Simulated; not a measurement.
# The self-interstitial Cu_i (6-fold void) in CuRhO2 (R-3m) at charge +1, part 2 of 3

Wanted: the geometry of Cu_i (6-fold void) at charge +1 in CuRhO2 (R-3m), and the states that it brings. We take a cell of 24 host atoms with 1 Cu put in.

Plane-wave PAW DFT, PBEsol; relaxation and single points of a defect supercell at fixed charge in a uniform background.

So far: The starting structure; Geometry, PBEsol.

**3. Levels and charges at this geometry**

Level of this step: plane-wave PAW DFT, PBEsol; single point of a charged defect supercell on the structure relaxed with PBEsol; PAW set soft_1.

Defect states can disperse in a cell of this size, so the energy is taken again at a 2×2×2 shifted mesh, on the relaxed structure. This run also reports how far each state near the gap is spread.

The sampling is now a 2×2×2 shifted mesh.

qp1.point/input.yaml

```yaml
crystal:
  checkpoint: "../qp1.relax.run"
  host: checkpoint
total_charge: 1
basis:
  ecutwfc: 420
  xc_grid: 2
hamiltonian:
  xc: pbesol
  pseudopotentials: { kind: paw, paw: { folder: soft_1 }, xc_functional: pbe }
kpoints:
  mp_grid: { grid: [2, 2, 2], shift: [0.5, 0.5, 0.5] }
scf:
  occupations: { method: fermi_dirac, width: 0.01 }
  max_iter: 100
output:
  forces: true
  eigenvalues: true
  charged_corrections:
    epsilon: [12.56, 12.56, 11.17]
    static_epsilon: [14.32, 14.32, 11.77]
    defect_position: [0.860123, 0.573415, 0.839261]
  eigenstates: { localisation: true }
  populations: true
  band_densities: [{ bands: [v1, v1] }, { bands: [c1, c1] }]
  write_density: true
  write_potential: true
  volumetric_format: npy
  elf: true
checkpoint:
  read: "../qp1.relax.run"
  write: "../qp1.point.run"
  compress: false
  write_wavefunctions: false
  write_every: 100000
```

Started as:

```bash
$ dft run input.yaml --threads 8 --pin off --max-ram 15073MiB --backend cpu --events-out ev --progress --plain --runs-dir out
```

Numbers of over 12 decimals in the logs are rounded to 6 here.

Log:

```text
[...]
crystal.checkpoint: the structure is that of <dir>, a `relax` run, at its step 10: its result, under pbesol at a charge of 1 e; 25 atoms read, 0 with a starting moment; crystal.structure_sha256 for this input is
[...]
Crystal: 25 atoms, lattice volume = 276.439 Å³
Basis set: ecut = 420 eV, 5395 PW (Γ), exchange–correlation on 90×128×80 points (8 copies of the dense FFT grid, shifted against one another)
Bands: 184, of which v1, the nominal top of the filled ones, is band 153 counted from 1 (152 counted from 0)
Symmetry: 1 space group operations
[...]
k-points: 4 of 8 (time reversal used)
[...]
SCF iter  13: F=-90880.633825 eV  HF=-90880.633825 eV  |F-HF|=8.72e-9  |Δ(HF+E_count)|=   4.98e-8  Δρ=3.11e-6  dr2=1.77e-8  ethr=3.27e-11  ⟨swp⟩=6.0  Hψ=3939  notcnv=0
SCF 1 converged in 13 iterations: F = -90880.633825 eV  dr2 = 1.77e-8
[...]
SCF converged after 13 iterations
Free energy (F): -90880.633825 eV
[...]
Internal energy: -90880.633825 eV  (E = F + TS)
E sigma→0 (E₀):  -90880.633825 eV
Fermi energy:    13.822968 eV
[...]
--- Forces (eV/Å), atoms counted from 1 ---
  atom   1  Cu    -0.00007596     0.01956044    -0.02678910
  atom   2  Rh    -0.04398761     0.10352759    -0.01546440
  [... 2 atoms left out ...]
  atom   5  Cu     0.05315007     0.01099896     0.01050203
  atom   6  Rh     0.10756022     0.05940366     0.00348970
  atom   7  O      0.02267968    -0.04654344     0.05316771
  [... 1 atom left out ...]
  atom   9  Cu    -0.05726996    -0.00854697     0.02923547
  [... 1 atom left out ...]
  atom  11  O      0.06467134    -0.01544309     0.06083823
  [... 6 atoms left out ...]
  atom  18  Rh    -0.01949207     0.05097000     0.04049930
  [... 2 atoms left out ...]
  atom  21  Cu    -0.04253926    -0.01473151     0.02129753
  atom  22  Rh    -0.05295302    -0.02899139    -0.01069030
  atom  23  O      0.05470769    -0.02193774    -0.00167958
  [... 1 atom left out ...]
  atom  25  Cu     0.05841655     0.04933021    -0.07423496
  max |Σ_I F_I| component: 1.91e-5 eV/Å
[...]
F Makov-Payne    = n/a  (the rows are of the electrons' constant alone; dft place-levels tells what screens the charge)
[...]
--- Band table (eV) ---
[...]
[... further k-points left out ...]
--- Löwdin populations: 25 sites ---
  site symbol       q [e]
     0     Cu     18.4025
     1     Rh     16.0006
  [... 2 atoms left out ...]
     4     Cu     18.3716
     5     Rh     16.0230
     6      O      6.7008
  [... 1 atom left out ...]
     8     Cu     18.3803
  [... 1 atom left out ...]
    10      O      6.7020
  [... 6 atoms left out ...]
    17     Rh     16.0178
  [... 2 atoms left out ...]
    20     Cu     18.3792
    21     Rh     16.0136
    22      O      6.6988
  [... 1 atom left out ...]
    24     Cu     18.4439
  spilling = 0.003824 (of n_electrons = 306.000000)
--- Band densities, each state counted as filled ---
  window                                       electrons  max residual (eV)  cut levels
  bands: [v1, v1]                               2.000000             3.0e-9           0
  bands: [c1, c1]                               2.000000             1.2e-5           0
```

The job ended after 3 s (8 threads of AMD EPYC 9B45 (Zen 5), shared host; peak memory 1.3 GiB).

Under PBEsol at a 2×2×2 shifted mesh the largest force component on this structure is 0.12 eV/Å, so it isn't at rest in these settings.

From eigenstates.tsv, first k-point; energies on the run's zero. The participation number counts the atoms that a state is spread over, of 25; bands count from 0.

| spin | band | energy (eV) | occupation | participation | largest share on | share |
| --- | --- | --- | --- | --- | --- | --- |
| both | 147 | 12.927 | 2.00 | 11.6 | Rh2 | 0.16 |
| both | 148 | 12.967 | 2.00 | 9.9 | Rh2 | 0.23 |
| both | 149 | 13.013 | 2.00 | 10.7 | Rh14 | 0.22 |
| both | 150 | 13.023 | 2.00 | 12.0 | Rh14 | 0.18 |
| both | 151 | 13.127 | 2.00 | 10.4 | Rh2 | 0.24 |
| both | 152 | 13.340 | 2.00 | 17.2 | Cu25 | 0.11 |
| both | 153 | 14.289 | 0.00 | 18.7 | Rh18 | 0.10 |
| both | 154 | 14.474 | 0.00 | 13.6 | Rh18 | 0.20 |
| both | 155 | 14.818 | 0.00 | 20.0 | Rh2 | 0.09 |
| both | 156 | 15.056 | 0.00 | 13.8 | Rh6 | 0.16 |
| both | 157 | 15.307 | 0.00 | 16.3 | Rh6 | 0.14 |

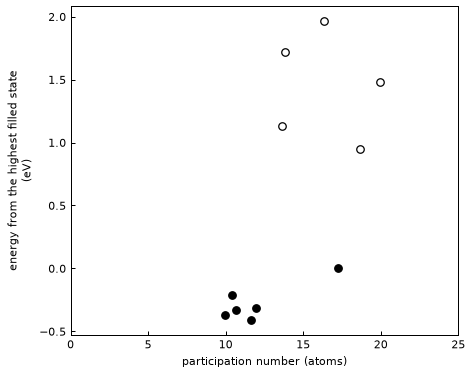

States next to the filling edge at the first k-point: energy against spread. Filled marks are occupied, open marks empty.

Under PBEsol at the first k-point of a 2×2×2 shifted mesh, the highest filled state is spread over 17 of 25 atoms, and the lowest empty one, 0.95 eV above it, is spread over 19 of 25 atoms.

Löwdin populations of the atoms near the centre, and their excess over far atoms of the same element, which can also hold differences between inequivalent host sites (the log counts sites from 0):

| atom | distance from the centre (Å) | electrons | excess |
| --- | --- | --- | --- |
| Cu25 | 0.27 | 18.444 | 0.049 |
| O23 | 2.01 | 6.699 | 0.039 |
| O11 | 2.03 | 6.702 | 0.042 |
| O7 | 2.05 | 6.701 | 0.041 |
| Cu21 | 2.33 | 18.379 | -0.016 |
| Cu9 | 2.33 | 18.380 | -0.015 |
| Cu5 | 2.41 | 18.372 | -0.023 |
| Rh6 | 2.61 | 16.023 | 0.022 |

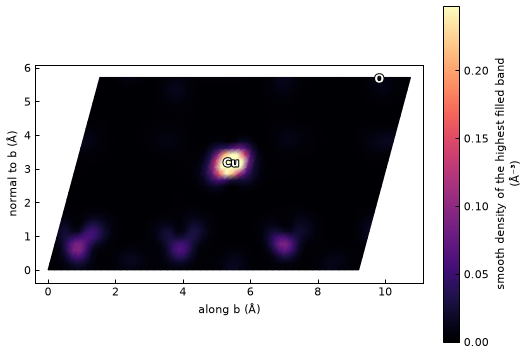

Smooth density of the highest filled band in the bc plane at fractional x = 0.860, through the centre, with atoms of O and Cu within 0.45 Å of it.

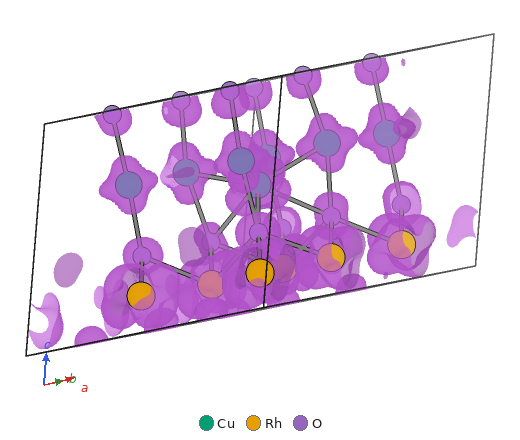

Surface of smooth density of the highest filled band = 0.016 Å⁻³, which holds about 70 % of the integral of its size.

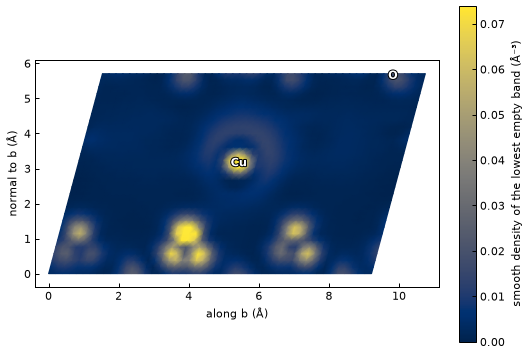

Smooth density of the lowest empty band in the bc plane at fractional x = 0.860, through the centre, with atoms of O and Cu within 0.45 Å of it.

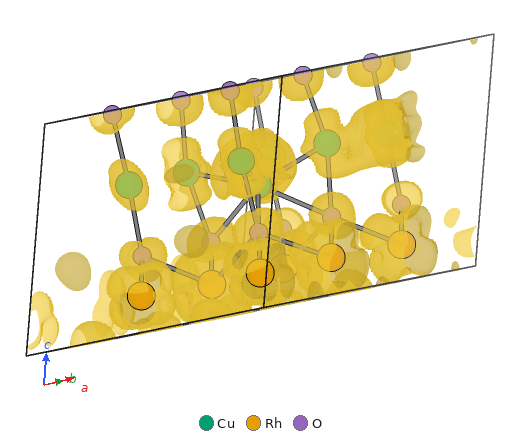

Surface of smooth density of the lowest empty band = 0.0092 Å⁻³, which holds about 70 % of the integral of its size.

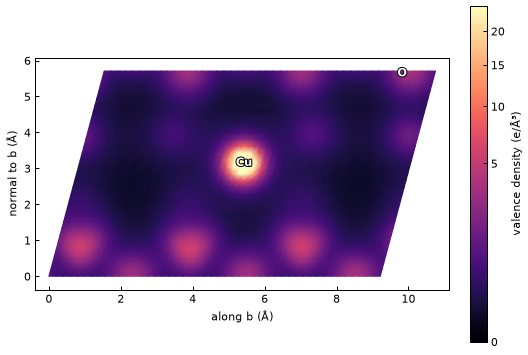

Valence density in the bc plane at fractional x = 0.860, through the centre, with atoms of O and Cu within 0.45 Å of it. It is the smooth field of the valence electrons, not physical close to the nuclei. The colour scale is stretched toward low values.

**4. Single point**

The energy is taken again at a 2×2×2 shifted mesh, on the same structure.

qp1.s0/input.yaml

```yaml
crystal:
  checkpoint: "../qp1.relax.run"
  host: checkpoint
total_charge: 1
basis:
  ecutwfc: 420
  xc_grid: 2
hamiltonian:
  xc: pbesol
  pseudopotentials: { kind: paw, paw: { folder: soft_1 }, xc_functional: pbe }
kpoints:
  mp_grid: { grid: [2, 2, 2], shift: [0.5, 0.5, 0.5] }
scf:
  occupations: { method: fermi_dirac, width: 0.01 }
  max_iter: 100
output:
  forces: true
  eigenvalues: true
  charged_corrections:
    epsilon: [12.56, 12.56, 11.17]
    static_epsilon: [14.32, 14.32, 11.77]
    defect_position: [0.860123, 0.573415, 0.839261]
accuracy: low
checkpoint:
  write: "../qp1.s0.run"
  compress: false
  write_wavefunctions: false
  write_every: 100000
```

Log:

```text
[...]
Crystal: 25 atoms, lattice volume = 276.439 Å³
Basis set: ecut = 420 eV, 5395 PW (Γ), exchange–correlation on 90×128×80 points (8 copies of the dense FFT grid, shifted against one another)
Bands: 184, of which v1, the nominal top of the filled ones, is band 153 counted from 1 (152 counted from 0)
Symmetry: 1 space group operations
[...]
k-points: 4 of 8 (time reversal used)
[...]
SCF iter   1: F=—  HF=-90903.370411 eV  |F-HF|=—  |Δ(HF+E_count)|=         —  Δρ=2.06e-1  dr2=2.52e2  ethr=3.10e-3  ⟨swp⟩=5.0  Hψ=2275  notcnv=0  defer=24
[...]
SCF iter   7: F=—  HF=-90880.636366 eV  |F-HF|=—  |Δ(HF+E_count)|=   2.00e-2  Δρ=1.77e-3  dr2=2.09e-2  ethr=3.92e-5  ⟨swp⟩=2.0  Hψ=1240  notcnv=0  defer=76
[...]
E sigma→0 (E₀):  -90880.633825 eV
Fermi energy:    13.822951 eV
[...]
--- Forces (eV/Å), atoms counted from 1 ---
  atom   1  Cu    -0.00005659     0.01953271    -0.02674621
  atom   2  Rh    -0.04400146     0.10352475    -0.01546803
  [... 2 atoms left out ...]
  atom   5  Cu     0.05308446     0.01098283     0.01045089
  atom   6  Rh     0.10755106     0.05939197     0.00349608
  atom   7  O      0.02273472    -0.04650835     0.05317732
  [... 1 atom left out ...]
  atom   9  Cu    -0.05724588    -0.00854951     0.02924649
  [... 1 atom left out ...]
  atom  11  O      0.06464022    -0.01545202     0.06084668
  [... 6 atoms left out ...]
  atom  18  Rh    -0.01952195     0.05096079     0.04049919
  [... 2 atoms left out ...]
  atom  21  Cu    -0.04252896    -0.01471772     0.02130264
  atom  22  Rh    -0.05293544    -0.02898800    -0.01069129
  atom  23  O      0.05468537    -0.02196043    -0.00165268
  [... 1 atom left out ...]
  atom  25  Cu     0.05838818     0.04934471    -0.07433595
  max |Σ_I F_I| component: 1.01e-4 eV/Å
[...]
--- Band table (eV) ---
[...]
[... further k-points left out ...]
[key lines of the parts left out:]
SCF converged after 14 iterations
Free energy (F): -90880.633825 eV
```

Run time: 2.9 s. Hardware: 8 threads; peak memory 1.3 GiB; 20 s of CPU time.

Under PBEsol at a 2×2×2 shifted mesh the largest force component on this structure is 0.12 eV/Å, so it isn't at rest in these settings. Filled and empty levels lie 0.78 eV apart.

**5. Single point**

The energy is taken again at a 2×2×2 shifted mesh, on the same structure.

qp1.s1/input.yaml, as its differences from qp1.s0/input.yaml of step 4:

```diff
@@ -6,3 +6,3 @@
   ecutwfc: 420
-  xc_grid: 2
+  xc_grid: 3
 hamiltonian:
@@ -22,5 +22,4 @@
     defect_position: [0.860123, 0.573415, 0.839261]
-accuracy: low
 checkpoint:
-  write: "../qp1.s0.run"
+  write: "../qp1.s1.run"
   compress: false
```

Log:

```text
[...]
Crystal: 25 atoms, lattice volume = 276.439 Å³
Basis set: ecut = 420 eV, 5395 PW (Γ), exchange–correlation on 135×192×120 points (27 copies of the dense FFT grid, shifted against one another)
Bands: 184, of which v1, the nominal top of the filled ones, is band 153 counted from 1 (152 counted from 0)
Symmetry: 1 space group operations
[...]
k-points: 4 of 8 (time reversal used)
[...]
SCF iter   1: F=—  HF=-90903.370422 eV  |F-HF|=—  |Δ(HF+E_count)|=         —  Δρ=2.06e-1  dr2=2.52e2  ethr=3.10e-3  ⟨swp⟩=5.0  Hψ=2275  notcnv=0  defer=24
[...]
SCF iter  14: F=-90880.633854 eV  HF=-90880.633854 eV  |F-HF|=2.69e-8  |Δ(HF+E_count)|=   1.65e-7  Δρ=4.08e-6  dr2=6.73e-8  ethr=3.27e-11  ⟨swp⟩=10.0  Hψ=3022  notcnv=0
SCF 1 converged in 14 iterations: F = -90880.633854 eV  dr2 = 6.73e-8
[...]
SCF converged after 14 iterations
Free energy (F): -90880.633854 eV
[...]
Internal energy: -90880.633854 eV  (E = F + TS)
E sigma→0 (E₀):  -90880.633854 eV
Fermi energy:    13.822950 eV
[...]
--- Forces (eV/Å), atoms counted from 1 ---
  atom   1  Cu    -0.00005732     0.01953319    -0.02674566
  atom   2  Rh    -0.04400113     0.10352493    -0.01546764
  [... 2 atoms left out ...]
  atom   5  Cu     0.05308914     0.01098512     0.01045092
  atom   6  Rh     0.10755195     0.05939278     0.00349534
  atom   7  O      0.02273431    -0.04650812     0.05317131
  [... 1 atom left out ...]
  atom   9  Cu    -0.05724765    -0.00854901     0.02924688
  [... 1 atom left out ...]
  atom  11  O      0.06463909    -0.01545258     0.06084166
  [... 6 atoms left out ...]
  atom  18  Rh    -0.01952078     0.05096077     0.04049817
  [... 2 atoms left out ...]
  atom  21  Cu    -0.04252990    -0.01471968     0.02130362
  atom  22  Rh    -0.05293556    -0.02898812    -0.01069151
  atom  23  O      0.05468401    -0.02196103    -0.00165769
  [... 1 atom left out ...]
  atom  25  Cu     0.05838903     0.04934464    -0.07433444
  max |Σ_I F_I| component: 9.65e-5 eV/Å
[...]
--- Band table (eV) ---
[...]
[... further k-points left out ...]
```

Wall time 7.1 s (8 threads); peak memory 1.4 GiB; 20 s of CPU time.

Under PBEsol at a 2×2×2 shifted mesh the largest force component on this structure is 0.12 eV/Å, so it isn't at rest in these settings. Filled and empty levels lie 0.78 eV apart.

(Continued in part 3 of 3.)

[Logs are printed without paths, hosts, clocks, repeated set-up lines and the standing remarks that a program may print on its own settings, such as how far it seeks lower states.]

[Hosts, paths, dates, database ids (printed as entryN), source tags and the programs' standing remarks are cut or masked in the printed files.]

[A defect's name tells the site on which it was built; relaxed atoms can leave that site.]

[For some hosts the program warned that the k-mesh of the response run may be too coarse for force constants and the static dielectric constant; such warnings are not shown here.]
